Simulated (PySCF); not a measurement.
**C2H2 (acetylene): a chain of runs**

Aim: a series of 20 runs (PBE0-D4/def2-TZVP, CCSD(T)/def2-TZVPP, RI-MP2/def2-QZVPP, PBE-D4/def2-TZVPP, r2SCAN-D4/def2-TZVPP, B3LYP-D4/def2-TZVPP, PBE0-D4/def2-TZVPP, wB97M-V/def2-TZVPP, and more) of C2H2. 

The results are computed with PySCF 2.14.0.

**The experiment to reproduce.**

From NIST CCCBDB, for the gas: vertical ionisation energy 11.49 eV.

How close the calculation comes is told below.

### Step 1. Starting point

C2H2: 4 atoms, total charge 0, spin state singlet. As SMILES, `C#C`. All atoms were displaced at random from a relaxed shape. The run starts from this shape.

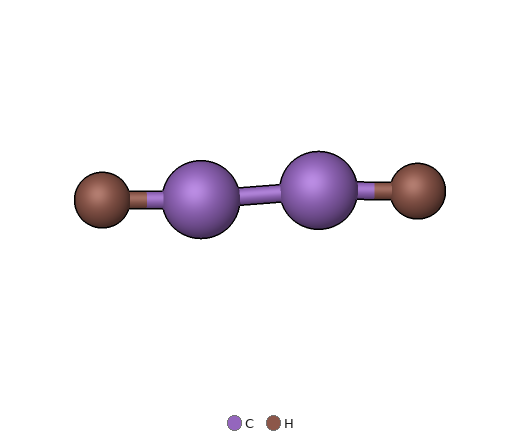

Viewed from a chosen angle; carbon purple, hydrogen brown.

### Step 2. A geometry optimisation at PBE0-D4/def2-TZVP (density fitting with def2-universal-jkfit) (run 1)

start.xyz

```xyz
4
C2H2
C      0.129798    -0.597328     0.203680
C     -0.158706     0.549199    -0.186365
H      0.406970    -1.523833     0.593539
H     -0.451628     1.472159    -0.587091
```

input.py

```python
from pyscf import gto, dft
from pyscf.geomopt.geometric_solver import kernel as optimise

system = gto.M(
    atom='start.xyz',
    verbose=3,
    charge=0,
    max_memory=1860,
    basis='def2-tzvp',
    spin=0,
)

mf = dft.RKS(system, xc='pbe0')
mf = mf.density_fit(auxbasis='def2-universal-jkfit')
mf.conv_tol = 1e-09
mf.grids.level = 4
mf.disp = 'd4'
mf.max_cycle = 100
converged, mol_eq = optimise(mf, maxsteps=100)
print('converged:', converged)
print(mol_eq.tostring())

mf.reset(mol_eq)
system = mol_eq
mf.kernel()
etot = mf.e_tot
print('E = %.10f Eh' % etot)
```

Started as:

```bash
$ OMP_NUM_THREADS=1 python input.py
```

Standard output:

```text
maxiter                   100
[... 22 lines left out ...]
> Convergence Criteria:
[... 16 lines left out ...]
WARN: Mole.unit (angstrom) is changed to Bohr
[... 10 lines left out ...]
Step    0 : Gradient = 7.608e-02/1.085e-01 (rms/max) Energy = -77.2519597808
[... 28 lines left out ...]
converged SCF energy = -77.2569426531436
[... 37 lines left out ...]
converged SCF energy = -77.2570561958338
[... 29 lines left out ...]
Converged! =D
[... 1 line left out ...]
converged: True
C           0.13365263       -0.56482487        0.21484530
C          -0.17109334        0.51457372       -0.20338225
H           0.40541366       -1.52450604        0.58733667
H          -0.44153669        1.47495528       -0.57503965
converged SCF energy = -77.257056550048
E = -77.2570565500 Eh
```

Run time: 22 s. Hardware: 1 thread of Arm Neoverse V2, shared host; peak memory 0.74 GiB.

Step by step:

```
step  energy from the first frame kept (eV)  largest force (eV/Å)
   0                                 0.0000                5.5779
   1                                -0.1298                1.0184
   2                                -0.1356                0.1733
   3                                -0.1373                0.1654
   4                                -0.1387                0.0229
   5                                -0.1387                0.0027
```

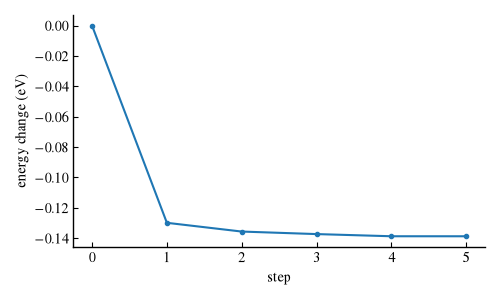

Energy along the run.

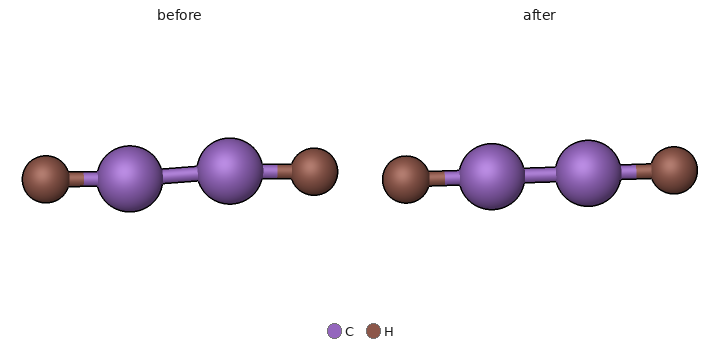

Before and after, at one scale.

After the run. Bond lengths: C1–C2 1.197 Å, C1–H3 1.065 Å, C2–H4 1.065 Å. Angles: C1–C2–H4 180.0°, C2–C1–H3 179.9°.

### Step 3. The harmonic vibrations at PBE0-D4/def2-TZVP (density fitting with def2-universal-jkfit) (run 2)

input.xyz

```xyz
4

C      0.000000     0.000000    -0.598516
C      0.000000     0.000000     0.598516
H      0.000000     0.000000    -1.663221
H      0.000000     0.000000     1.663221
```

calc.py

```python
import numpy
from pyscf import gto, dft, symm
from pyscf.hessian import thermo

mol = gto.M(
    atom='input.xyz',
    spin=0,
    verbose=3,
    max_memory=1860,
    basis='def2-tzvp',
)

calc0 = dft.RKS(mol, xc='pbe0')
calc0 = calc0.density_fit(auxbasis='def2-universal-jkfit')
calc0.disp = 'd4'
calc0.grids.level = 4
calc0.max_cycle = 100
calc0.conv_tol = 1e-09
calc0.kernel()

energy = calc0.e_tot
print('E(%s) = %.9f' % ('PBE0', energy))
hess = calc0.Hessian().kernel()
modes = thermo.harmonic_analysis(mol, hess)
print('frequencies (1/cm)', numpy.round(modes['freq_wavenumber'], 1))
symm.geom.TOLERANCE = 1e-3  # for the symmetry number
th = thermo.thermo(calc0, modes['freq_au'], 298.15, 101325)
thermo.dump_thermo(mol, th)
```

Started as:

```bash
$ OMP_NUM_THREADS=1 python calc.py
```

Standard output:

```text
converged SCF energy = -77.2570566626418
E(PBE0) = -77.257056663

WARN: DFTD4 does not support analytical Hessian, using finite difference.

WARN: Mole.unit (angstrom) is changed to Bohr

frequencies (1/cm) [ 635.8  635.8  771.8  771.8 2084.1 3427.7 3528.3]
temperature 298.1500 [K]
pressure 101325.00 [Pa]
Rotational constants [GHz] inf 35.63508 35.63508
Symmetry number 2
Zero-point energy (ZPE) 0.02701 [Eh]   70909.737 [J/mol]
                           tot       elec      trans        rot        vib
Entropy [J/mol/K]       200.082      0.000    149.398     45.462      5.222
Cv [J/mol/K]             34.674      0.000     12.472      8.314     13.888
Cp [J/mol/K]             42.989      0.000     20.786      8.314     13.888
Internal energy [J/mol]                      3718.434   2478.956  72109.310
Internal energy [Eh]   -77.22723  -77.25706
Enthalpy [J/mol]                             6197.391   2478.956  72109.310
Enthalpy [Eh]          -77.22629
Gibbs free energy [J/mol]                  -38345.625 -11075.556  70552.431
Gibbs free energy [Eh] -77.24901
```

It took 39 s on 1 thread of Arm Neoverse V2, shared host; peak memory 1 GiB.

Runs 3 to 17 aren't shown in full; the table further down has their settings and results.

### Step 4. The doublet cation: the energy at UPBE0-D4/def2-TZVPP (run 18)

job.py

```python
from pyscf import gto, dft

system = gto.Mole()
system.atom = [
    ('C', (0.133653, -0.564825, 0.214845)),
    ('C', (-0.171093, 0.514574, -0.203382)),
    ('H', (0.405414, -1.524506, 0.587337)),
    ('H', (-0.441537, 1.474955, -0.575040)),
]
system.charge = 1
system.basis = 'def2-tzvpp'
system.spin = 1
system.verbose = 3
system.max_memory = 1860
system.build()

calc0 = dft.UKS(system, xc='pbe0')
calc0.conv_tol = 1e-10
calc0.grids.level = 5
calc0.disp = 'd4'
calc0.kernel()
if not calc0.converged:
    calc0 = calc0.newton().run(calc0.mo_coeff, calc0.mo_occ)

etot = calc0.e_tot
print('E = %.10f Eh' % etot)
```

Started as:

```bash
$ OMP_NUM_THREADS=1 python job.py
```

Standard output:

```text
WARN: HOMO -0.348639457343911 >= LUMO -0.348639457343912

converged SCF energy = -76.8426241118426  <S^2> = 0.75251102  2S+1 = 2.0025094
E = -76.8426241118 Eh
```

It took 12 s on 1 thread of Arm Neoverse V2, shared host; peak memory 0.44 GiB.

Run 19 isn't shown in full; the table further down has it.

### Step 5. The doublet cation: the energy at UB3LYP/6-31G(d) (spherical functions) (run 20)

calc.py

```python
from pyscf import gto, dft

molecule = gto.M(
    atom='''
C      0.252568    -1.067365     0.405998
C     -0.323319     0.972404    -0.384336
H      0.766121    -2.880899     1.109906
H     -0.834384     2.787261    -1.086668
''',
    charge=1,
    verbose=3,
    spin=1,
    unit='bohr',
    max_memory=1860,
    basis='6-31g*',
)

calc0 = dft.UKS(molecule)
calc0.xc = 'b3lyp'
calc0.conv_tol = 1e-10
calc0.grids.level = 5
calc0.kernel()
if not calc0.converged:
    calc0 = calc0.newton().run(calc0.mo_coeff, calc0.mo_occ)

etot = calc0.e_tot
print('E(%s) = %.9f' % ('B3LYP', etot))
```

Started as:

```bash
$ OMP_NUM_THREADS=1 python calc.py
```

Standard output:

```text
converged SCF energy = -76.9141716817889  <S^2> = 0.75151221  2S+1 = 2.0015116
E(B3LYP) = -76.914171682
```

It took 3.9 s on 1 thread of Arm Neoverse V2, shared host; peak memory 0.23 GiB.

### Step 6. Overview of the runs

```
run                                                          level         task  optimizer  partner  energy (Eh)  dipole moment (D) of the reference  HOMO energy (eV)  LUMO energy (eV)  wall time
  1  PBE0-D4/def2-TZVP (density fitting with def2-universal-jkfit)     optimise  geomeTRIC     base   -77.257057                                0.00             -8.43              0.88       22 s
  2  PBE0-D4/def2-TZVP (density fitting with def2-universal-jkfit)  frequencies          –     base   -77.257057                                0.00             -8.43              0.88       39 s
  3                                             CCSD(T)/def2-TZVPP       energy          –     base   -77.188820                                0.00            -11.21              4.21       12 s
  4  RI-MP2/def2-QZVPP (density fitting with def2-universal-jkfit)       energy          –     base   -77.183276                                0.00            -11.22              3.32      1.3 s
  5                                              PBE-D4/def2-TZVPP       energy          –     base   -77.253083                                0.00             -7.18             -0.20      6.3 s
  6                                           r2SCAN-D4/def2-TZVPP       energy          –     base   -77.307410                                0.00             -7.41              0.16       14 s
  7                                            B3LYP-D4/def2-TZVPP       energy          –     base   -77.367335                                0.00             -8.18              0.57        6 s
  8                                             PBE0-D4/def2-TZVPP       energy          –     base   -77.257905                                0.00             -8.43              0.86        6 s
  9                                             wB97M-V/def2-TZVPP       energy          –     base   -77.325324                                0.00            -10.76              2.97       22 s
 10                                              B2PLYP/def2-TZVPP       energy          –     base   -77.292868                                0.00             -9.45              2.24      6.3 s
 11                                               SVWN5/def2-TZVPP       energy          –     base   -76.623889                                0.00             -7.36             -0.43      4.5 s
 12                                              M06-2X/def2-TZVPP       energy          –     base   -77.325946                                0.00             -9.73              1.84       13 s
 13                             B3LYP/6-31G* (spherical functions)       energy          –     base   -77.323662                                0.00             -7.70              1.49      2.2 s
 14                                                      HF/STO-3G       energy          –     base   -75.853946                                0.00             -9.55             10.84      0.5 s
 15                                            UCCSD(T)/def2-TZVPP       energy          –   cation   -76.768234                                   –            -20.53             -8.62       43 s
 16                                             UPBE-D4/def2-TZVPP       energy          –   cation   -76.832918                                   –            -16.32            -15.66       11 s
 17                                           UB3LYP-D4/def2-TZVPP       energy          –   cation   -76.948916                                   –            -17.40            -14.60       13 s
 18                                            UPBE0-D4/def2-TZVPP       energy          –   cation   -76.842624                                   –            -17.64            -14.13       12 s
 19                                           U-wB97M-V/def2-TZVPP       energy          –   cation   -76.910260                                   –            -19.92            -11.83       38 s
 20                            UB3LYP/6-31G* (spherical functions)       energy          –   cation   -76.914172                                   –            -17.33            -14.56      3.9 s
```

### Step 7. Outcome

| quantity | value |
| --- | --- |
| doublet cation, run 20: total energy | -76.91417 Eh |
| doublet cation, run 20: HOMO energy (highest over α and β) | -17.33 eV |
| doublet cation, run 20: LUMO energy (lowest over α and β) | -14.56 eV |
| doublet cation, run 20: ⟨S²⟩ | 0.752 |
| vertical ionisation energy (to the doublet cation), CCSD(T)/def2-TZVPP | 11.445 eV |
| vertical ionisation energy (to the doublet cation), PBE-D4/def2-TZVPP | 11.433 eV |
| vertical ionisation energy (to the doublet cation), B3LYP-D4/def2-TZVPP | 11.386 eV |
| vertical ionisation energy (to the doublet cation), PBE0-D4/def2-TZVPP | 11.300 eV |
| vertical ionisation energy (to the doublet cation), wB97M-V/def2-TZVPP | 11.294 eV |
| vertical ionisation energy (to the doublet cation), B3LYP/6-31G* | 11.143 eV |

At CCSD(T)/def2-TZVPP: removing an electron at fixed nuclei costs 11.44 eV (1104 kJ/mol). The measured vertical value is 11.49 eV (NIST CCCBDB): this level is 0.05 eV (0.4 %) too low. At PBE-D4/def2-TZVPP: removing an electron at fixed nuclei costs 11.43 eV (264 kcal/mol). −ε(HOMO) before ionisation, 7.18 eV, is 4.25 eV below this ionisation energy. The measured vertical value is 11.49 eV (NIST CCCBDB): this level is 0.06 eV (0.5 %) too low. At B3LYP-D4/def2-TZVPP: removing an electron at fixed nuclei costs 11.39 eV (1099 kJ/mol). Totals of different functionals can't be ranked against each other. In run 14 the basis is minimal, so the values are rough. All runs together took 4.6 min, the longest 43 s.
